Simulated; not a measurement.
BPO4

Input file:

```
crystal:
  lattice:
    - [-2.1810860117, 2.1810860117, 3.3374130517]
    - [2.1810860117, -2.1810860117, 3.3374130517]
    - [2.1810860117, 2.1810860117, -3.3374130517]
  atoms:
    - { symbol: B, position: [0.75, 0.25, 0.5] }
    - { symbol: P, position: [0.0, 0.0, 0.0] }
    - { symbol: O, position: [0.3862070877, 0.266836502, 0.3986394398] }
    - { symbol: O, position: [0.733163498, 0.1318029378, 0.1193705857] }
    - { symbol: O, position: [0.8681970622, 0.9875676479, 0.6013605602] }
    - { symbol: O, position: [0.0124323521, 0.6137929123, 0.8806294143] }
basis:
  ecutwfc: 420
kpoints:
  mp_grid: { grid: [8, 8, 8] }
hamiltonian:
  xc: pbesol
scf:
  occupations: { method: gaussian, width: 0.02 }
output:
  forces: true
  stress: true
  eigenvalues: true
  write_density: true
  write_potential: true
  elf: true
  volumetric_format: npy
relax:
  adjacent_minimum: "off"
  f_tol: 0.005
  max_steps: 80
  cell: { stress_tol: 0.05 }
```

Launched as:

```sh
dft run input.yaml --threads 2 --pin off --max-ram 7168MiB --backend cpu --events-out ev --progress --plain --runs-dir out
```

Below, planes, directions and counts refer to the conventional cell (a = 4.38 Å, b = 4.38 Å, c = 6.67 Å, α = 90.00°, β = 90.00°, γ = 90.00°).

The fields are those of the relaxed geometry.

Space group I-4.

Computed with DFT PBEsol, scalar-relativistic, plane waves, PAW.

The density is the valence pseudo-density of a PAW calculation; it isn't the true density close to the nuclei.

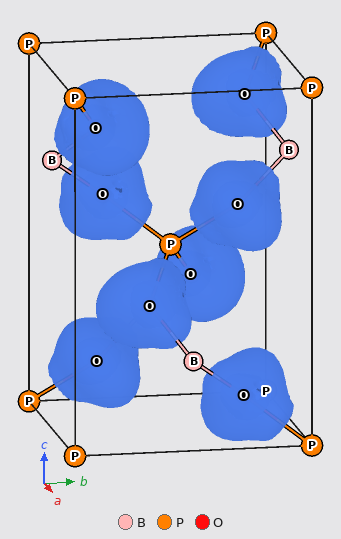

Figure 1. Isosurface of the ELF at 0.75 (blue), seen slightly off an axis. Core shells and regions of very low density are left out. Sticks mark near contacts.

**What do the ELF domains correspond to?**

At this value the surface marks out eight regions on O in which the atom's valence shell and bonds are merged, counted in one cell of 12 atoms. Regions shared between cells count once. Profiles from the grid: B–O (1.47 Å): the ELF peaks at about 0.90 between the atoms: a polar covalent bond. P–O (1.54 Å): the ELF peaks at about 0.85 between the atoms (a polar covalent bond).

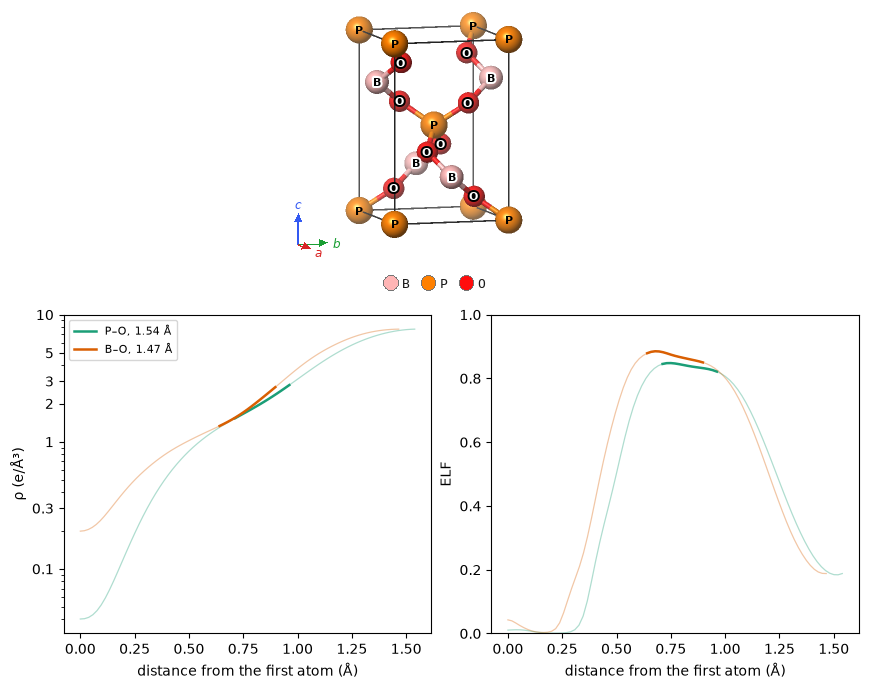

Figure 2. Valence pseudo-density and electron localisation function along straight lines between neighbouring atoms. Thin, pale parts lie inside the atomic spheres. The structure is drawn too.

**What can be read from the curves?**

P–O (1.54 Å): the density is about 1.7 e/Å³ at the midpoint; the ELF peaks at about 0.85 between the atoms (a shared but strongly polarised pair).
B–O (1.47 Å): ρ at the midpoint is about 1.6 e/Å³; the ELF peaks at about 0.90 between the atoms (a shared but strongly polarised pair).

**Metal or insulator at this level of theory?**

It is gapped, with a Kohn–Sham gap of 7.3 eV on the k-point mesh (the band edges may lie off the mesh, which would make the gap smaller).

The PBEsol cell relaxation behind this (6 atoms in its input) took 30 s on 2 threads of Arm Neoverse V2, with a peak memory of 0.43 GiB. The host was shared with other jobs. The program was a development build.
